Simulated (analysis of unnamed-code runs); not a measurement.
# Configuration coordinates: V_Li in Li₂ZnCl₄

A Li vacancy (V_Li) in Li₂ZnCl₄ (Fd3̄m), in a supercell of 56 atoms, PBEsol. The upper curve is the defect before it captures an electron that waits at the conduction-band edge, the lower one after the capture. Points are runs on the straight line between the two relaxed structures, lines harmonic fits. The two panels have one scale, with a break between them.

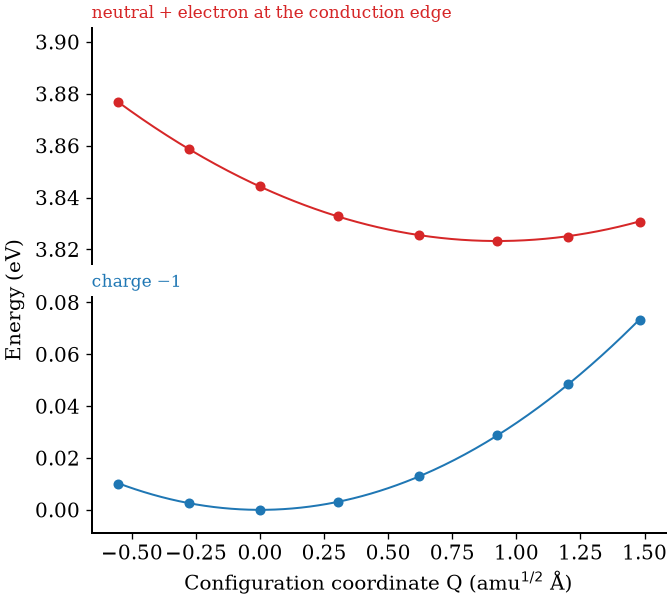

The two minima lie 0.93 amu¹ᐟ² Å apart, and the upper one is 3.82 eV higher. That 3.82 eV is the energy set free when the electron is captured; PBEsol makes gaps too small as a rule, so the true one is probably larger. The curves stay far apart near the minima, so no thermal barrier can be read off; the rate hangs on how far the vibrational states of the two overlap. The curvatures amount to vibrations of 17 meV below and 14 meV above; with the relaxation energies of 0.03 and 0.02 eV this gives Huang–Rhys factors of 1.7 and 1.5. The host's structure is taken as given; whether Li₂ZnCl₄ has it at room conditions isn't tested. One effective coordinate stands for all vibrations here.

Unless a measurement is named, the values are calculated.

Measured cost of this study's runs, whether or not they are used above, all on 4 threads of Arm Neoverse V2, shared host:

| run | level | formula | atoms | charge | k-mesh | cutoff | runs | wall time |
| --- | --- | --- | --- | --- | --- | --- | --- | --- |
| relaxation of atoms | PBEsol | Li15Zn8Cl32 | 55 | -1 | 1×1×1 | 420 eV | 1 | 23 s |
| relaxation of atoms | PBEsol, spin-polarised | Li15Zn8Cl32 | 55 | 0 | 1×1×1 | 420 eV | 1 | 67 s |
| write-host-input (post-processing) | PBEsol | Li2ZnCl4 | 14 | 0 | – | – | 2 | 0.38 to 0.44 s each |
| relaxation of atoms | PBEsol | Li2ZnCl4 | 56 | 0 | 1×1×1 | 420 eV | 1 | 13 s |
| SCF, from a saved state | PBEsol | Li15Zn8Cl32 | 55 | -1 | 1×1×1 | 420 eV | 9 | 3.9 to 8.9 s each |
| SCF, from a saved state | PBEsol, spin-polarised | Li15Zn8Cl32 | 55 | 0 | 1×1×1 | 420 eV | 9 | 7 to 24 s each |
| SCF and fields at the nuclei, from a saved state | PBEsol, spin-polarised | Li15Zn8Cl32 | 55 | 0 | 1×1×1 | 420 eV | 1 | 16 s |
| SCF | PBEsol | Li2ZnCl4 | 56 | 0 | 1×1×1 | 420 eV | 1 | 13 s |
| SCF and bands | PBEsol | Li2ZnCl4 | 14 | 0 | 5×5×5 | 420 eV | 1 | 14 s |
| place-levels (post-processing) | PBEsol | Li15Zn8Cl32 | 55 | 0 | – | – | 1 | 0.18 s |

Each time is that of one step. Some steps read the files of earlier runs, which need not all be listed here.
